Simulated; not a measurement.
# Where Si_O puts its levels in the gap of Ga2O3 (C2/m)

Wanted: the transition levels of a substitutional impurity in Ga2O3 (C2/m), from a cell of 120 host atoms with 1 O taken out and 1 Si put in.

Program: an electronic-structure code. Level of theory: place-levels on r2SCAN runs: charge-transition levels and formation energies with image-charge correction and potential alignment at the atomic sites; PAW set soft_1. Results are calculated unless marked as measured.

The experiments to compare with:

“Theoretical and experimental investigation of optical absorption anisotropy in beta-Ga2O3” (2015, arxiv:1511.02601) reports for Ga2O3, monoclinic beta, by polarised optical absorption, Tauc extrapolation (nominally undoped (010) EFG wafer, 0.65 mm thick, 300 K): band gap (optical absorption edge, E parallel to c) 4.54 eV [Absorption onset of a 0.65 mm thick n-type wafer at room temperature, not a fitted …].

Report form: the programs' logs are mostly left out.

In doubt: warnings of the run leave room for a lower electronic state (in some of the runs), so energies may not be the lowest and differences between runs may mislead.

### Step 1. Starting point

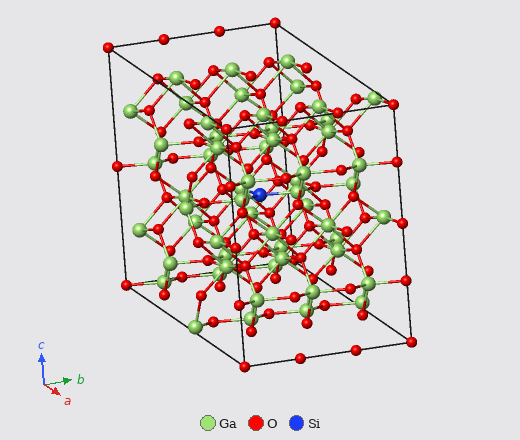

The cell as given, slightly off an axis (gallium green, oxygen red, silicon blue). Bonds to atoms that aren't drawn are left out. Some periodic images of atoms are drawn too.

The cell holds 120 atoms: 48 Ga, 71 O and 1 Si. Cell: a = 12.253 Å, b = 9.117 Å, c = 11.616 Å, α = 90.0°, β = 103.8°, γ = 90.0°. It derives from Ga2O3 (space group C2/m). Nearest the centre at fractional (0.504, 0.667, 0.372): Si90 at 0.00 Å, Ga48 at 1.84 Å, Ga88 at 1.84 Å, Ga81 at 1.94 Å, O91 at 2.81 Å, O59 at 2.85 Å, O99 at 2.85 Å, O53 at 2.89 Å.

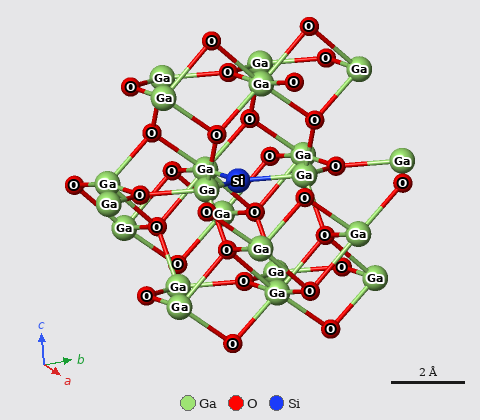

The atoms within 5 Å of the centre.

Known beforehand: the electronic dielectric constant, (4.07, 4.18, 4.18), and the static one, principal values (10.78, 10.83, 13.86), computed on the host (DFPT, PBEsol, on the r2SCAN cell), and a cell off the functional's own equilibrium shifts the ionic part.

The cell's shortest repeat is 9.1 Å.

### Step 2. The runs of each charge state

A transition level is the Fermi level at which two charge states cost the same, so each charge needs its own total energy, at its own relaxed structure.

Random displacements of about 0.05 Å break the site symmetry at the start, so that the relaxation can reach a distorted minimum if there is one. Forces are taken at one point at (¼, ¼, ¼). The cell holds 2 electrons more than the neutral one, with a uniform background that keeps it neutral on the whole.

The sampling was tested on the host first: at the k-points planned (1x1x1 shifted 0.25 0.25 0.25) its energy lies 0.000 eV an atom from the dense-mesh value, under the bound of 0.02 eV set for this test; that bounds the host's error, not the defect's.

One of the inputs; charge, spin and start change from state to state.

qm2.relax/input.yaml

```yaml
crystal:
  lattice:
    - [12.25319083, 0.0, -0.00523009]
    - [0.0, 3.03896096, 0.0]
    - [-1.38346229, 0.0, 5.64095242]
  atoms:
    - { symbol: Ga, position: [0.34129147, 0.0, 0.68554557] }
    - { symbol: Ga, position: [0.84129147, 0.5, 0.68554557] }
    - { symbol: Ga, position: [0.15870853, 0.5, 0.31445443] }
    - { symbol: Ga, position: [0.65870853, 0.0, 0.31445443] }
    - { symbol: Ga, position: [0.4094761, 0.5, 0.2051927] }
    - { symbol: Ga, position: [0.9094761, 0.0, 0.2051927] }
    - { symbol: Ga, position: [0.0905239, 0.0, 0.7948073] }
    - { symbol: Ga, position: [0.5905239, 0.5, 0.7948073] }
    - { symbol: O, position: [0.003746, 0.5, 0.74380369] }
    - { symbol: O, position: [0.503746, 0.0, 0.74380369] }
    - { symbol: O, position: [0.496254, 0.0, 0.25619631] }
    - { symbol: O, position: [0.996254, 0.5, 0.25619631] }
    - { symbol: O, position: [0.32666853, 0.5, 0.43647625] }
    - { symbol: O, position: [0.82666853, 0.0, 0.43647625] }
    - { symbol: O, position: [0.17333147, 0.0, 0.56352375] }
    - { symbol: O, position: [0.67333147, 0.5, 0.56352375] }
    - { symbol: O, position: [0.16419004, 0.0, 0.10911846] }
    - { symbol: O, position: [0.66419004, 0.5, 0.10911846] }
    - { symbol: O, position: [0.33580996, 0.5, 0.89088154] }
    - { symbol: O, position: [0.83580996, 0.0, 0.89088154] }
  supercell: [1, 3, 2]
  defects: [{ substitution: { at: 89, symbol: Si } }]
total_charge: -2
basis:
  ecutwfc: 500
  xc_grid: 2
hamiltonian:
  xc: r2scan
  pseudopotentials: { kind: paw, paw: { folder: soft_1 } }
kpoints:
  mp_grid: { grid: [1, 1, 1], shift: [0.25, 0.25, 0.25] }
scf:
  occupations: { method: fixed }
  max_iter: 80
output:
  forces: true
  charged_corrections:
    epsilon: [4.07, 4.18, 4.18]
    static_epsilon: [[11.02, 0.0, -0.83], [0.0, 10.83, 0.0], [-0.83, 0.0, 13.62]]
relax:
  f_tol: 0.02
  max_steps: 80
  random_displacement: { amplitude: 0.05, seed: 3579 }
checkpoint:
  write: "../qm2.relax.run"
  compress: false
  write_wavefunctions: true
  write_every: 100000
```

The run is started by

```bash
$ dft run input.yaml --threads 32 --pin off --max-ram 56524MiB --backend cuda --events-out ev --progress --plain --runs-dir out --max-vram 78GiB
```

The relaxed structure is kept and the sampling changed to a 2×2×2 shifted mesh.

The run of this state that the levels use, under r2SCAN:

qm2.point/input.yaml

```yaml
crystal:
  checkpoint: "../qm2.relax.run"
  host: checkpoint
total_charge: -2
basis:
  ecutwfc: 500
  xc_grid: 2
hamiltonian:
  xc: r2scan
  pseudopotentials: { kind: paw, paw: { folder: soft_1 } }
kpoints:
  mp_grid: { grid: [2, 2, 2], shift: [0.5, 0.5, 0.5] }
scf:
  occupations: { method: fermi_dirac, width: 0.01 }
  max_iter: 80
output:
  forces: true
  eigenvalues: true
  charged_corrections:
    epsilon: [4.07, 4.18, 4.18]
    static_epsilon: [[11.02, 0.0, -0.83], [0.0, 10.83, 0.0], [-0.83, 0.0, 13.62]]
    defect_position: [0.503746, 0.666667, 0.371902]
  eigenstates: { localisation: true }
  populations: true
checkpoint:
  read: "../qm2.relax.run"
  write: "../qm2.point.run"
  compress: false
  write_wavefunctions: false
  write_every: 100000
```

Relaxations under r2SCAN at one point at (¼, ¼, ¼); times on 1 × NVIDIA GB200 with 32 threads of Arm Neoverse V2, shared host:

| charge | moment (μB) | occupations | outcome | steps | largest displacement against the far atoms (Å) | time |
| --- | --- | --- | --- | --- | --- | --- |
| −2 | 0 | fixed | converged | 12 | 0.66 | 16 s |
| −1 | 1 | fixed | converged | 11 | 0.59 | 27 s |
| 0 | 0 | fixed | converged | 10 | 0.67 | 16 s |
| 0 | 2 | fixed | converged | 18 | 0.74 | 40 s |
| −2 | 2 | fixed | converged | 8 | 0.58 | 23 s |

Single points under r2SCAN at a 2×2×2 shifted mesh; times on 1 × NVIDIA GB200 with 32 threads of Arm Neoverse V2, shared host:

| charge | moment (μB) | occupations | outcome | time |
| --- | --- | --- | --- | --- |
| −2 | 0 | fermi-dirac | converged | 7.4 s |
| −1 | 1 | fermi-dirac | converged | 20 s |
| 0 | 0 | fermi-dirac | converged | 8.4 s |
| 0 | 2 | fermi-dirac | converged | 20 s |
| −2 | 2 | fermi-dirac | converged | 20 s |

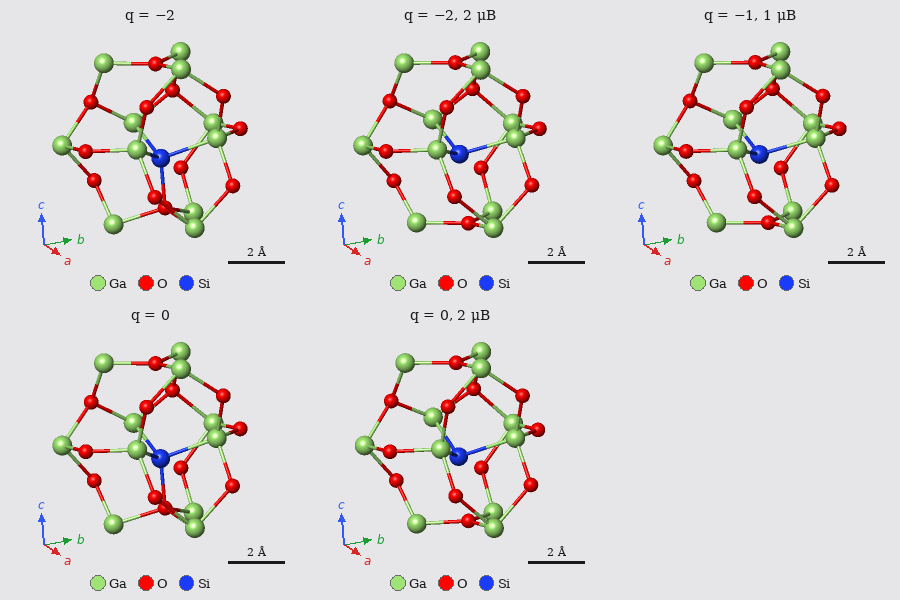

The structures near the centre after relaxation with r2SCAN, by charge.

Distances (Å) from Si90 to the nearest atoms after relaxation with r2SCAN:

| charge | moment (μB) | 1. | 2. | 3. | 4. | 5. | 6. |
| --- | --- | --- | --- | --- | --- | --- | --- |
| −2 | 0 | O 1.79 | Ga 2.21 | Ga 2.22 | Ga 2.22 | O 2.70 | O 2.71 |
| −2 | 2 | Ga 2.20 | Ga 2.20 | Ga 2.20 | O 2.51 | O 2.73 | O 2.73 |
| −1 | 1 | Ga 2.19 | Ga 2.20 | Ga 2.20 | O 2.48 | O 2.72 | O 2.73 |
| 0 | 0 | O 1.79 | Ga 2.21 | Ga 2.22 | Ga 2.22 | O 2.70 | O 2.70 |
| 0 | 2 | Ga 2.21 | Ga 2.32 | Ga 2.33 | O 2.36 | O 2.55 | O 2.56 |

### Step 3. place-levels, r2SCAN

A charged cell interacts with its images and the background, and its potential has another zero than the host's. place-levels removes the first by a point-charge model, screened by the static dielectric constant since the ions have relaxed around the charge, and the second by comparing potentials at atoms far from the defect.

The host is a run of the defect-free crystal in the same cutoffs, grids and k-points, so that basis and sampling errors cancel in part in the differences. Its band edges come from a run of the primitive cell that searches the zone for them. The host is run in a cell of 20 atoms on a matching mesh. Chemical potentials are energies per atom of O (O2 molecule) and Si (diamond), run with the same functional and cutoff.

levels.point.yaml

```yaml
host:
  run: host.point.run
  levels_from: { run: edges.point.run }
states: [qm2.point.run, qm1_M1.point.run, q0.point.run, q0_M2.point.run, qm2_M2.point.run]
geometry_from:
  qm2.point.run: qm2.relax.run
  qm1_M1.point.run: qm1_M1.relax.run
  q0.point.run: q0.relax.run
  q0_M2.point.run: q0_M2.relax.run
  qm2_M2.point.run: qm2_M2.relax.run
  host.point.run: host.relax.run
chemical_potentials:
  O:
    energy: -565.989614
    dataset: <sha256 of the dataset>
  Si:
    energy: -639.06578
    dataset: <sha256 of the dataset>
epsilon: [4.07, 4.18, 4.18]
static_epsilon:
  - [11.02, 0.0, -0.83]
  - [0.0, 10.83, 0.0]
  - [-0.83, 0.0, 13.62]
vertical:
  - { from: qm2.point.run, to: qm2.point_neutral.run }
  - { from: qm1_M1.point.run, to: qm1_M1.point_neutral.run }
  - { from: qm2_M2.point.run, to: qm2_M2.point_neutral.run }
```

The run is started by

```bash
$ dft place-levels levels.point.yaml -- --threads 32 --pin off --max-ram 56524MiB --backend cuda --max-vram 78GiB
```

Elapsed: 0.64 s, on 32 threads of Arm Neoverse V2, shared host.

Levels between the charges placed, in eV above the valence top:

|  | gap (eV) | (0/−1) | (−1/−2) |
| --- | --- | --- | --- |
| r2SCAN | 3.04 | 4.33 | 3.04 |

Corrections by state:

| charge | moment (μB) | image terms and alignment (eV) | band filling (eV) | ε used | over the lowest of its charge, as the program ranks them, band filling apart (eV) |
| --- | --- | --- | --- | --- | --- |
| 0 | 0.0 | 0.000 | - | - | 0.000 |
| −1 | 1.0 | 0.023 | -0.133 | principal values (10.78, 10.83, 13.86) | 0.000 |
| −2 | 0.0 | 0.196 | -0.762 | principal values (10.78, 10.83, 13.86) | 0.000 |
| 0 | 2.0 | 0.000 | - | - | 2.080 |
| −2 | 2.0 | 0.254 | - | principal values (10.78, 10.83, 13.86) | 0.582 |

The charged structures listed were also run neutral, and place-levels reads from each pair, by the potential or the spins, how wide the charge is by which they differ; that can be the carrier of either run.

| charge | rms radius (Å) | spread where it is widest against the cell (Å) | wide from (Å) | reading |
| --- | --- | --- | --- | --- |
| −1 | 1.8 | 1.43 | 1.95 | narrow |
| −2 | 6.7 | 3.45 | 1.58 | wide |

The neutral runs of these pairs need not share the spin of the lowest neutral state, and very wide values only mean spread over the cell.

From the program's caveats on the states, each cut to its opening words:

- charge −1 (1 μB): a band-filling correction moves a carrier to the host's band edge, which changes its energy by -0.133 eV
- charge −1 (1 μB), 0 (2 μB), −2 (2 μB): flagged: stability check not made
- charge −2: it parts from the run at its places by a charge that spreads by about 3.5 Å along one vector (1.6 Å or more is wide), by its potential at epsilon [4.07, 4.18, [...]
- charge −2: a band-filling correction moves a carrier to the host's band edge, which changes its energy by -0.762 eV
- charge −2: its alignment with the host at atomic sites is doubtful: the mean over the far sites moves by -0.0519 eV from their farther parts to their nearer, more than [...]
- charge 0 (2 μB): its moments are held at its close (magnetization.spin_locking), by a field of 0.091 eV a Bohr magneton, and its energy and levels are of the state that this [...]
- charge −2 (2 μB): it parts from the run at its places by a charge that spreads by about 2.7 Å along one vector (2 Å or more is wide), by its potential at epsilon [4.07, 4.18, [...]
- charge −2 (2 μB): its moments are held at its close (magnetization.spin_locking), by a field of 0.092 eV a Bohr magneton, and its energy and levels are of the state that this [...]

The host's formation energy from the elements is -2.085 eV per atom; it sets how far the chemical potentials can move.

Formation energies (eV), Ga-rich (Δμ(Ga) = 0.00 eV, Δμ(O) = -3.48 eV, Δμ(Si) = 0.00 eV):

| charge | Fermi level at the valence top | at the conduction bottom |
| --- | --- | --- |
| 0 | 3.95 | 3.95 |
| −1 | 8.29 | 5.25 |
| −2 | 11.32 | 5.25 |

Formation energies (eV), O-rich (Δμ(O) = 0.00 eV, Δμ(Ga) = -5.21 eV, Δμ(Si) = 0.00 eV):

| charge | Fermi level at the valence top | at the conduction bottom |
| --- | --- | --- |
| 0 | 7.43 | 7.43 |
| −1 | 11.76 | 8.73 |
| −2 | 14.80 | 8.73 |

### Step 4. Effect of the sampling

The relaxations' own energies give the levels at their sampling, for comparison.

levels.relax_mesh.yaml

```yaml
host:
  run: host.relax.run
  levels_from: { run: edges.relax.run }
states: [qm2.relax.run, qm1_M1.relax.run, q0.relax.run, q0_M2.relax.run, qm2_M2.relax.run]
chemical_potentials:
  O:
    energy: -565.989614
    dataset: <sha256 of the dataset>
  Si:
    energy: -639.06578
    dataset: <sha256 of the dataset>
```

The run is started by

```bash
$ dft place-levels levels.relax_mesh.yaml -- --threads 32 --pin off --max-ram 56524MiB --backend cuda --max-vram 78GiB
```

Wall time 0.23 s (32 threads).

Levels between neighbouring charges, in eV above the valence top:

|  | gap (eV) | (0/−1) | (−1/−2) |
| --- | --- | --- | --- |
| one point at (¼, ¼, ¼) | 3.04 | 4.33 | 3.04 |
| a 2×2×2 shifted mesh | 3.04 | 4.33 | 3.04 |

Going from one point at (¼, ¼, ¼) to a 2×2×2 shifted mesh moves formation energies against the elements by up to 0.00 eV; band-filling terms, which differ between samplings, are in these energies.

### Step 5. Results

```json
{
  "gap of the host": "3.04 eV (r2SCAN)",
  "level (0/minus 1)": "4.33 eV above the valence top, past the conduction bottom, not a change between lowest states (4.47 eV above the valence top without the band-filling term)",
  "level (minus 1/minus 2)": "3.04 eV above the valence top, at the conduction bottom, not a change between lowest states (3.66 eV above the valence top without the band-filling term)",
  "lowest of the charges placed, just above the valence top (0.02 eV)": "0",
  "lowest of the charges placed, just below the conduction bottom (0.02 eV)": "0",
  "lowest formation energy at mid-gap of the charges run, Ga-rich": "3.95 eV",
  "lowest formation energy at mid-gap of the charges run, O-rich": "7.43 eV"
}
```

Of the charges placed (−2, −1 and 0), 0 is the lowest from 0.02 eV above the valence top to 0.02 eV below the conduction bottom, a gap of 3.04 eV. Charges above 0 were not placed, so these runs say nothing of levels that involve them. States placed: 0 at 0 μB and 2 μB; −1 at 1 μB; −2 at 0 μB and 2 μB. Other spin states or structures, where not listed, weren't placed. The program finds carriers beyond a band edge of the host and adds a band-filling term at charge −2 (-0.76 eV) and −1 (-0.13 eV); steps to such a charge show no bound level, and a defect level inside a band would be read the same way. Si is taken at its element; compounds, which aren't counted here, bound the chemical potentials and would shift these formation energies. Going from one point at (¼, ¼, ¼) to a 2×2×2 shifted mesh moves formation energies against the elements by up to 0.00 eV; band-filling terms, which differ between samplings, are in these energies. The program doubts the alignment of potentials for at least one state, a sign that the cell is small. Keep in mind: r2SCAN makes the gap too small and tends to spread out bound carriers; where a gas molecule sets a chemical potential or the host's formation energy, its binding is uncorrected.

Computed beside measured:

```
                                                                                                 quantity  measured           r2SCAN
band gap (least gap of the host; the measured gap is an optical one, which needn't be the least gap) (eV)      4.54  3.04 (-1.50 eV)
```

Measured values from arxiv:1511.02601 (2015).

Verdict: The band gap is off by -1.50 eV. Local and semilocal functionals usually give gaps below the measured ones. An optical gap can lie under the band gap by the exciton's binding. Zero-point and thermal motion shift the measured gap.

[Logs are printed without paths, hosts, clocks, repeated set-up lines and the standing remarks that a program may print on its own settings, such as how far it seeks lower states.]

[Hosts, paths, dates, database ids (printed as entryN), source tags and the programs' standing remarks are cut or masked in the printed files.]

[Where a table of states has a column of steps, it counts the stored structures, which are thinned; the runs took as many ionic steps or more.]

[A defect's name tells the site on which it was built; relaxed atoms can leave that site.]

[For some hosts the program warned that the k-mesh of the response run may be too coarse for force constants and the static dielectric constant; such warnings are not shown here.]
